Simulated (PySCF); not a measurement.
# ZrO2 (SMILES [O]=[Zr]=[O]) at BHLYP/def2-TZVP (core potential)

What is the vertical singlet–triplet gap of ZrO2 at BHLYP/def2-TZVP (core potential)? Input form: a Python script.

Program for the calculation: PySCF 2.14.0.

1 further run of the same task is left out (set aside as unsound or not needed). Runs told in other sessions of the task aren't counted.

**1. Starting point**

The species is ZrO2 (3 atoms), meant as a singlet with charge 0. As SMILES, `[O]=[Zr]=[O]`. The coordinates come from a PBE0-D4/def2-TZVP relaxation.

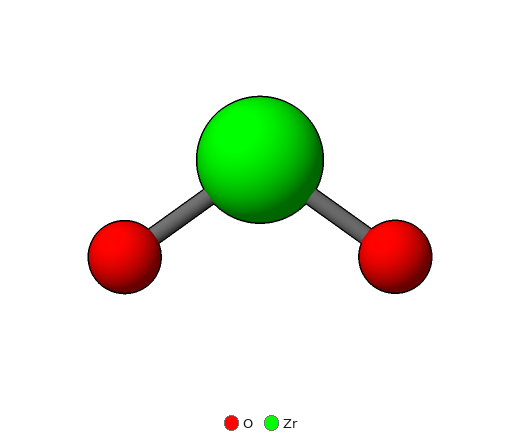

Viewed from a chosen angle; oxygen red, zirconium green.

**2. The energy at BHLYP/def2-TZVP (core potential)**

Contents of mol.xyz:

```xyz
3
O2Zr
O      0.654500     1.252500     0.388400
Zr     0.348500    -0.481700     0.351800
O     -1.003000    -0.770800    -0.740100
```

Contents of calc.py:

```python
from pyscf import gto, dft

mol = gto.M(
    atom='mol.xyz',
    max_memory=1860,
    basis='def2-tzvp',
    verbose=4,
    ecp={'Zr': 'def2-svp'},
)

mf = dft.RKS(mol)
mf.xc = 'bhandhlyp'
mf.grids.level = 5
mf.conv_tol = 1e-10
mf.kernel()
if not mf.converged:
    mf = mf.newton().run(mf.mo_coeff, mf.mo_occ)

etot = mf.e_tot
print(f'total energy: {etot:.8f} hartree')
```

The run is started by

```sh
$ OMP_NUM_THREADS=1 python calc.py
```

What it wrote:

```text
PySCF version 2.14.0

[INPUT] num. atoms = 3
[INPUT] num. electrons = 28
[INPUT] charge = 0
[INPUT] spin (= nelec alpha-beta = 2S) = 0
[INPUT] symmetry False subgroup None
[INPUT] Mole.unit = angstrom
[INPUT] Symbol           X                Y                Z      unit          X                Y                Z       unit  Magmom
[INPUT]  1 O      0.654500000000   1.252500000000   0.388400000000 AA    1.236825748528   2.366881971018   0.733969626781 Bohr   0.0
[INPUT]  2 Zr     0.348500000000  -0.481700000000   0.351800000000 AA    0.658569554411  -0.910281074203   0.664805650622 Bohr   0.0
[INPUT]  3 O     -1.003000000000  -0.770800000000  -0.740100000000 AA   -1.895395302939  -1.456600896815  -1.398586304791 Bohr   0.0

nuclear repulsion = 69.5728277346519
number of shells = 36
number of NR pGTOs = 152
number of NR cGTOs = 102
basis = def2-tzvp
ecp = {'Zr': 'def2-svp'}

******** <class 'pyscf.dft.rks.RKS'> ********
method = RKS
initial guess = minao
damping factor = 0
level_shift factor = 0
DIIS = <class 'pyscf.scf.diis.CDIIS'>
diis_start_cycle = 1
diis_space = 8
diis_damp = 0
SCF conv_tol = 1e-10
SCF conv_tol_grad = None
SCF max_cycles = 50
direct_scf = True
direct_scf_tol = 1e-13
XC library pyscf.dft.libxc version 7.0.0
    S. Lehtola, C. Steigemann, M. J.T. Oliveira, and M. A.L. Marques.,  SoftwareX 7, 1–5 (2018)
XC functionals = bhandhlyp
    Defined through Gaussian implementation.
radial grids:
    Treutler-Ahlrichs [JCP 102, 346 (1995); DOI:10.1063/1.469408] (M4) radial grids

becke partition: Becke, JCP 88, 2547 (1988); DOI:10.1063/1.454033
pruning grids: <function nwchem_prune>
grids dens level: 5
symmetrized grids: False
atomic radii adjust function: <function treutler_atomic_radii_adjust>
small_rho_cutoff = 0
Set gradient conv threshold to 1e-05
Initial guess from minao.
tot grids = 134368
init E= -191.745108208088
  HOMO = -0.66719180486793  LUMO = -0.405953532710388  gap/eV = 7.10866
cycle= 1 E= -197.099248947567  delta_E= -5.35  |g|= 1.27  |ddm|=  4.7
  HOMO = -0.107398578034807  LUMO = -0.0595326681799374  gap/eV = 1.30250
cycle= 2 E= -193.772669718525  delta_E= 3.33  |g|= 3.86  |ddm|= 2.82
  HOMO = -0.272346938886567  LUMO = -0.0750438733388528  gap/eV = 5.36889
cycle= 3 E= -197.37373466308  delta_E= -3.6  |g|= 0.439  |ddm|= 2.56
  HOMO = -0.301921643357677  LUMO = -0.114459498977102  gap/eV = 5.10110
cycle= 4 E= -197.422909854293  delta_E= -0.0492  |g|= 0.113  |ddm|= 0.405
  HOMO = -0.295890083333123  LUMO = -0.0976612568498894  gap/eV = 5.39408
cycle= 5 E= -197.425862497524  delta_E= -0.00295  |g|= 0.0227  |ddm|= 0.108
  HOMO = -0.299064618473643  LUMO = -0.0943808353667706  gap/eV = 5.56973
cycle= 6 E= -197.425988076162  delta_E= -0.000126  |g|= 0.00844  |ddm|= 0.017
  HOMO = -0.3010682152511  LUMO = -0.0942015857772738  gap/eV = 5.62913
cycle= 7 E= -197.426011500148  delta_E= -2.34e-05  |g|= 0.00143  |ddm|= 0.00774
  HOMO = -0.30144503662985  LUMO = -0.0941819400902801  gap/eV = 5.63992
cycle= 8 E= -197.426013647179  delta_E= -2.15e-06  |g|= 0.00058  |ddm|= 0.00327
  HOMO = -0.301466667152763  LUMO = -0.0941749432630559  gap/eV = 5.64070
cycle= 9 E= -197.426013694609  delta_E= -4.74e-08  |g|= 0.000564  |ddm|= 0.000624
  HOMO = -0.301477838213195  LUMO = -0.0941685326297161  gap/eV = 5.64117
cycle= 10 E= -197.426013768409  delta_E= -7.38e-08  |g|= 3.92e-05  |ddm|= 0.000393
  HOMO = -0.301477626958743  LUMO = -0.0941675637839872  gap/eV = 5.64119
cycle= 11 E= -197.426013769803  delta_E= -1.39e-09  |g|= 1.15e-05  |ddm|= 8.86e-05
  HOMO = -0.301477525879474  LUMO = -0.0941666921245883  gap/eV = 5.64122
cycle= 12 E= -197.426013770061  delta_E= -2.58e-10  |g|= 5.87e-06  |ddm|= 4.83e-05
  HOMO = -0.301477106263864  LUMO = -0.0941673362285087  gap/eV = 5.64119
cycle= 13 E= -197.426013770083  delta_E= -2.13e-11  |g|= 2.09e-06  |ddm|= 1.22e-05
  HOMO = -0.301477187927151  LUMO = -0.0941670547358093  gap/eV = 5.64120
Extra cycle  E= -197.426013770083  delta_E= -1.71e-13  |g|= 3.85e-06  |ddm|= 4.07e-06
converged SCF energy = -197.426013770083
total energy: -197.42601377 hartree
```

Run time: 11 s. Hardware: 1 thread of Arm Neoverse V2, shared host; peak memory 0.5 GiB.

**3. The triplet at the same level**

Contents of geometry.xyz:

```xyz
3
O2Zr
O      0.654500     1.252500     0.388400
Zr     0.348500    -0.481700     0.351800
O     -1.003000    -0.770800    -0.740100
```

Contents of input.py:

```python
from pyscf import gto, dft

system = gto.Mole()
system.atom = 'geometry.xyz'
system.verbose = 3
system.ecp = {'Zr': 'def2-svp'}
system.spin = 2
system.max_memory = 1860
system.basis = 'def2-tzvp'
system.build()

mf = dft.UKS(system)
mf.xc = 'bhandhlyp'
mf.conv_tol = 1e-10
mf.grids.level = 5
mf.kernel()
if not mf.converged:
    mf = mf.newton().run(mf.mo_coeff, mf.mo_occ)

e_tot = mf.e_tot
print(f'total energy: {e_tot:.8f} hartree')
```

The run is started by

```sh
$ OMP_NUM_THREADS=1 python input.py
```

What it wrote:

```text
WARN: HOMO -0.405953532710392 >= LUMO -0.667191804867926

converged SCF energy = -197.356634037379  <S^2> = 2.0667495  2S+1 = 3.0441744
total energy: -197.35663404 hartree
```

Run time: 29 s. Hardware: 1 thread of Arm Neoverse V2, shared host; peak memory 0.52 GiB.

**4. Results**

At BHLYP/def2-TZVP (core potential):

```
                                        quantity          value
                           singlet: total energy  -197.42601 Eh
                          singlet: dipole moment         8.49 D
                            singlet: HOMO energy       -8.20 eV
                            singlet: LUMO energy       -2.56 eV
                          singlet: HOMO–LUMO gap        5.64 eV
                           triplet: total energy  -197.35663 Eh
                          triplet: dipole moment         3.83 D
     triplet: HOMO energy (highest over α and β)       -5.82 eV
      triplet: LUMO energy (lowest over α and β)       -3.89 eV
                                   triplet: ⟨S²⟩          2.067
vertical energy of the triplet above the singlet       1.888 eV
```

**Reading.** At this shape the triplet lies 1.89 eV (182 kJ/mol) above the singlet. Mulliken charges (triplet) run from -0.51 on O1 to +1.01 on Zr2.
